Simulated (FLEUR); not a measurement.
## A series of single points on Cu

System: Cu (Fm-3m, 1 atom in the cell).
Method: Kohn-Sham DFT of a periodic cell, BH, all-electron, no spin polarisation (FLEUR MaX-R8.1 (later development tree)).

The 5 runs differ only in the geometry, by an even scaling of the cell at fixed fractional positions. The structure derives from an entry of the Crystallography Open Database.

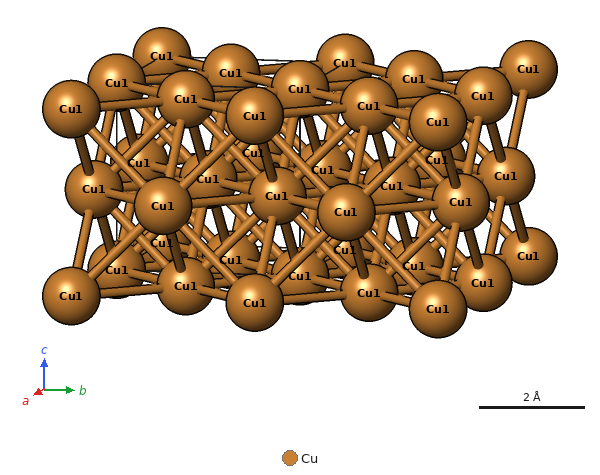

Figure 1. The structure of run 3 (ball-and-stick view of the cell 4 times as large as that of the calculation, set on its symmetry axes, repeated 2 × 2 × 1, seen slightly off an axis; atoms are numbered from 1 in the order of the input).

**Input of run 3**
```
<?xml version="1.0" encoding="UTF-8" standalone="no"?>
<fleurInput fleurInputVersion="0.39">
   <comment>
      Cu                                                                                                  
   </comment>
   <calculationSetup>
      <cutoffs Kmax="4.47" Gmax="13.9" GmaxXC="13.9" numbands="0"/>
      <scfLoop itmax="60" minDistance="0.00001" maxIterBroyd="15" imix="Anderson" alpha="0.05" precondParam="0.0" spinf="2.0" sdNocoIR="T"/>
      <coreElectrons ctail="T" frcor="F" kcrel="0" coretail_lmax="0"/>
      <xcFunctional name="bh" relativisticCorrections="F"/>
      <magnetism jspins="1"/>
      <soc l_soc="F" theta="0.0" phi="0.0" spav="F"/>
      <expertModes spex="0" secvar="F"/>
      <geometryOptimization l_f="F" forcealpha="1.0" forcemix="BFGS" epsdisp="0.00001" epsforce="0.00001"/>
      <ldaU l_linMix="F" mixParam="0.05" spinf="1.0"/>
   </calculationSetup>
   <cell>
      <bzIntegration valenceElectrons="19.0" mode="hist" fermiSmearingEnergy="0.00183747">
         <kPointListSelection listName="default-1"/>
         <!-- k-points included here -->
         <xi:include xmlns:xi="http://www.w3.org/2001/XInclude" href="kpts.xml"> </xi:include>
      </bzIntegration>
      <!-- symmetry operations included here -->
      <xi:include xmlns:xi="http://www.w3.org/2001/XInclude" href="sym.xml"> </xi:include>
      <bulkLattice scale="1.0000000000">
         <bravaisMatrix>
            <row-1>    0.0000000000000000     3.4156799702145002     3.4156799702145002</row-1>
            <row-2>    3.4156799702145002     0.0000000000000000     3.4156799702145002</row-2>
            <row-3>    3.4156799702145002     3.4156799702145002     0.0000000000000000</row-3>
         </bravaisMatrix>
      </bulkLattice>
   </cell>
   <atomSpecies>
      <species name="Copper (Cu)" element="Cu" atomicNumber="29">
         <mtSphere radius="2.19" gridPoints="741" logIncrement="0.017"/>
         <atomicCutoffs lmax="9" lnonsphr="7"/>
         <electronConfig flipSpins="F">
            <coreConfig>(1s1/2) (2s1/2) (2p1/2) (2p3/2)</coreConfig>
            <valenceConfig>(3s1/2) (3p1/2) (3p3/2) (4s1/2) (3d3/2) (3d5/2)</valenceConfig>
            <stateOccupation state="(4s1/2)" spinUp="0.500000" spinDown="0.500000"/>
         </electronConfig>
         <energyParameters s="4" p="4" d="3" f="4"/>
         <lo type="SCLO" l="0" n="3" eDeriv="0"/>
         <lo type="SCLO" l="1" n="3" eDeriv="0"/>
         <lo type="SCLO" l="1" n="3" eDeriv="1"/>
         <lo type="SCLO" l="2" n="3" eDeriv="2"/>
         <lo type="SCLO" l="3" n="4" eDeriv="2"/>
      </species>
   </atomSpecies>
   <atomGroups>
      <atomGroup species="Copper (Cu)">
         <relPos label="                   1">.0000000000 .0000000000 .0000000000</relPos>
         <force calculate="T" relaxXYZ="TTT"/>
      </atomGroup>
   </atomGroups>
   <output dos="F" band="F" slice="F">
      <checks vchk="F" cdinf="F"/>
      <bandDOS minEnergy="-.5*Htr" maxEnergy="0.5*Htr" sigma="0.015" storeEVData="T"/>
      <vacuumDOS vacdos="F" integ="F" star="F" nstars="0" locx1="0.0" locy1="0.0" locx2="0.0" locy2="0.0" nstm="0" tworkf="0.0"/>
      <unfoldingBand unfoldBand="F" supercellX="1" supercellY="1" supercellZ="1"/>
      <plotting iplot="0" polar="F">
         <plot TwoD="T" vec1="  1.0  0.0  0.0" vec2="  0.0  1.0  0.0" vec3="  0.0  0.0  1.0" zero="  0.0  0.0  0.0" file="plot"/>
      </plotting>
      <chargeDensitySlicing numkpt="0" minEigenval="0.0" maxEigenval="0.0" nnne="0" pallst="F"/>
      <specialOutput eonly="F"/>
      <moessbauerParams electricFieldGradient="T" isomerShift="T" coreHyperfine="T" valenceHyperfine="T"/>
      <magneticCircularDichroism mcd="F" energyLo="-10.0" energyUp="0.0"/>
   </output>
  <!-- We include the file relax.xml here to enable relaxations (see documentation) -->
  <xi:include xmlns:xi="http://www.w3.org/2001/XInclude" href="relax.xml"> <xi:fallback/> </xi:include>
</fleurInput>
```

Command:
```bash
inpgen -f crystal.txt -profile fastHighL; fleur_MPI
```

Lattice vectors (Å) and fractional positions of run 3:
```
   0.000000    1.807500    1.807500
   1.807500    0.000000    1.807500
   1.807500    1.807500    0.000000
Cu  0.000000  0.000000  0.000000
```

Run 4 has the same physical settings and fractional positions; its lattice vectors (Å) are:
```
   0.000000    1.831286    1.831286
   1.831286    0.000000    1.831286
   1.831286    1.831286    0.000000
```

**Results, with one run withheld**

```csv
run,volume per atom (Å³),"free energy per atom, from the lowest run given (meV)"
1,11.102,0.00
2,11.338,9.49
3,11.810,42.02
4,12.283,?
5,12.519,116.60
```

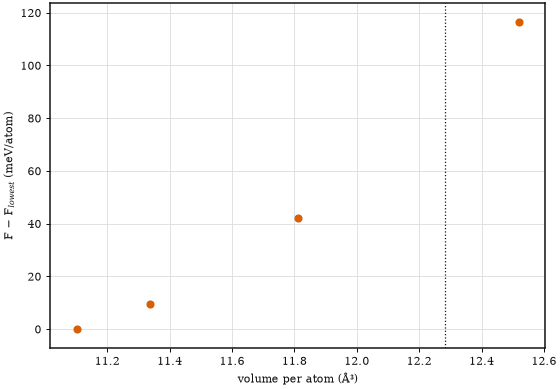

Figure 2. Free energy per atom of the runs given; the dotted line marks run 4.

Estimate the energy of run 4 from the others.

A quadratic polynomial in V^(−2/3) (the Birch–Murnaghan form), fitted to the 4 runs given, misses them by at most 0.14 meV per atom. With x = V^(−2/3) − 0.19435 Å⁻², it reads F = 30.817 − 6810.1 x + 3.221e+05 x² (meV per atom). At run 4 it gives 88.76 meV per atom, and the run itself gives 88.91. The fit has no minimum inside this range.

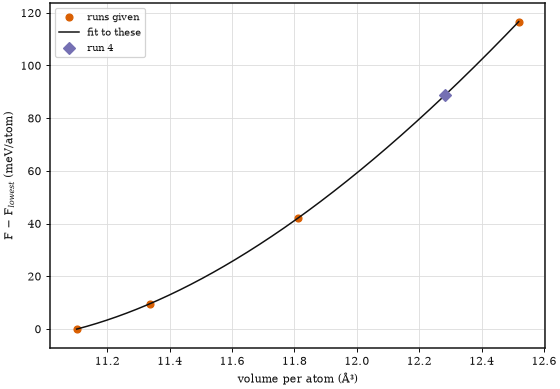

Figure 3. The fit and the withheld run.

**Output (run 4)**
```
Welcome to FLEUR        (www.flapw.de)
      MaX-Release 8.1          (www.max-centre.eu)

 ========== k-point set info ==========
 Selected k-point list: default-1
 k-point list type: mesh
 13 x 13 x 13
 Number of k points: 84

 ------------Calculation Setup---------------------------
 Number of MPI-tasks      :            1
 Number of PE/node        :            1
 Number of OMP-threads    :            1
 Most efficient MPI parallelization for:
           1           2           3           4           6           7          12          14          21          28          42          84
 Additional eigenvalue parallelization possible
 Number of basis functions:          172
 Approximate size of matrices (H+S) per k-point:         0.000 GB
 --------------------------------------------------------

 Iteration:     1   Distance:      37.77321129 me/bohr^3

 Iteration:     2   Distance:      27.40934223 me/bohr^3

 Iteration:     3   Distance:       7.50128821 me/bohr^3

 Iteration:     4   Distance:      10.87132613 me/bohr^3

 Iteration:     5   Distance:       1.20188890 me/bohr^3

 Iteration:     6   Distance:       4.57083546 me/bohr^3

 Iteration:     7   Distance:       0.46450048 me/bohr^3

 Iteration:     8   Distance:       0.67267339 me/bohr^3

 Iteration:     9   Distance:       0.00770290 me/bohr^3

 Iteration:    10   Distance:       0.01273717 me/bohr^3

 Iteration:    11   Distance:       0.00133520 me/bohr^3

 Iteration:    12   Distance:       0.00003781 me/bohr^3

 Iteration:    13   Distance:       0.00002479 me/bohr^3

 Iteration:    14   Distance:       0.00000015 me/bohr^3

 ********************************************************************
 Run finished successfully
 Stop message:
   all done
 ********************************************************************
```

Time and hardware: 5 timed runs behind this (BH equation of state) needed 7.7 to 10 s of wall time each (median 9.5 s), on one thread of Arm Neoverse V1. The hosts were shared, so the times are rough.
